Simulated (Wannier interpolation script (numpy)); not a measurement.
# How InTe turns charge current into spin current

InTe in the cubic space group Fm3̄m; a = 6.160 Å. The sum runs over 88 × 88 × 88 k-points of a Wannier model, built from a PBE run with spin–orbit coupling in the unnamed code on 4 × 4 × 4 points, with Fermi occupations at 300 K. The component σ^z_xy gives the flow along x of spin along z when the field points along y; the unit is (ħ/e) S/cm, and numbers given in ħ/2e are twice as large. In this cubic crystal one number holds for every such set of perpendicular axes, up to the sign.

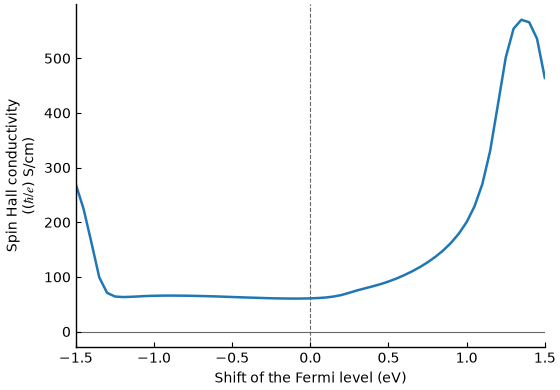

The spin Hall conductivity of the neutral crystal, at zero shift, is 61 (ħ/e) S/cm. Within 0.1 eV to either side it stays between 60 and 62 (ħ/e) S/cm. It keeps its sign over the range shown. The curve lies farthest from zero at +1.35 eV, with 570 (ħ/e) S/cm. Other potentials or Wannier functions can move such values by a tenth or more. Small kinks in the curve can come from the finite mesh. The bands are held fixed while the Fermi level moves. Impurity scattering (skew scattering, side jump) isn't included. InTe takes another structure at room conditions.

Unless a measurement is named, the values are calculated.

Cost of the run (Wannier interpolation script, sums over meshes up to 88×88×88, PBE, spin-orbit, InTe, 2 atoms, k-mesh 4×4×4, cutoff 420 eV): 13 s of wall time on 2 threads of Arm Neoverse V2, shared host. The earlier runs whose files it reads are not counted.
